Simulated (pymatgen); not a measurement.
# Site occupancy in a powder pattern: Ga for Fe in FeSbO₄

FeSbO₄ (space group Cmmm, No. 65), with a = 6.473 Å, b = 6.698 Å and c = 3.075 Å (computed by DFT). Kinematic patterns for Cu Kα radiation (1.5418 Å), with 5 %, 10 % and 50 % of the Fe atoms replaced at random by Ga. Each pattern is scaled to its strongest line.

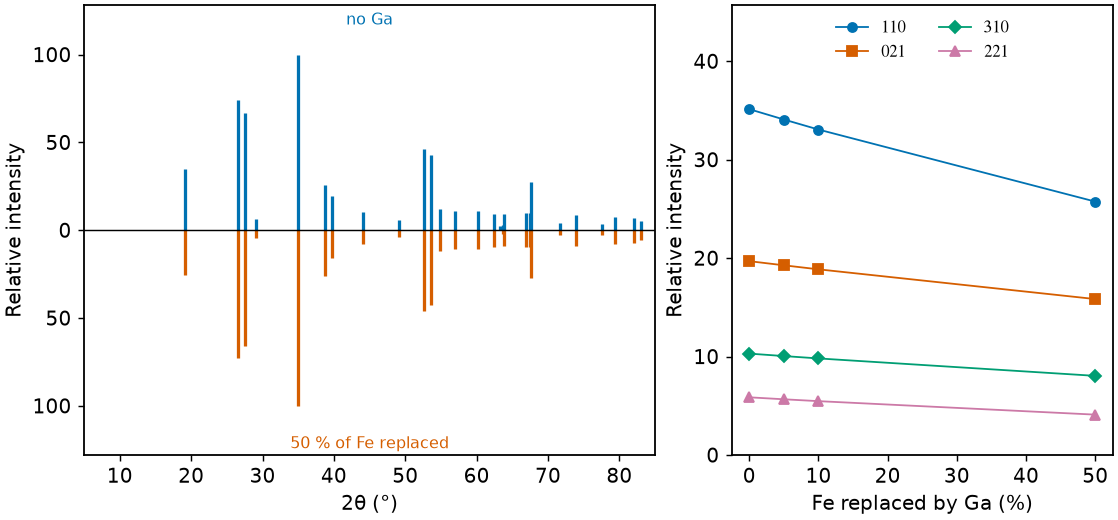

(110) at 19.07° changes most, from 35 % of the strongest line to 26 %. Ga has 31 electrons, Fe 26, so the site scatters X-rays more strongly, and lines in which it adds to or cancels the other atoms grow or fade. The cell was kept fixed, so the lines stay where they are; in a real solid solution the lattice constants would change too and shift them. The run says nothing on whether this crystal structure is the stable one.

Run times and hardware (pymatgen, X-ray powder pattern, FeSbO4): 4 runs, 1.2 to 1.3 s each, on 1 thread of Arm Neoverse V2, shared host.
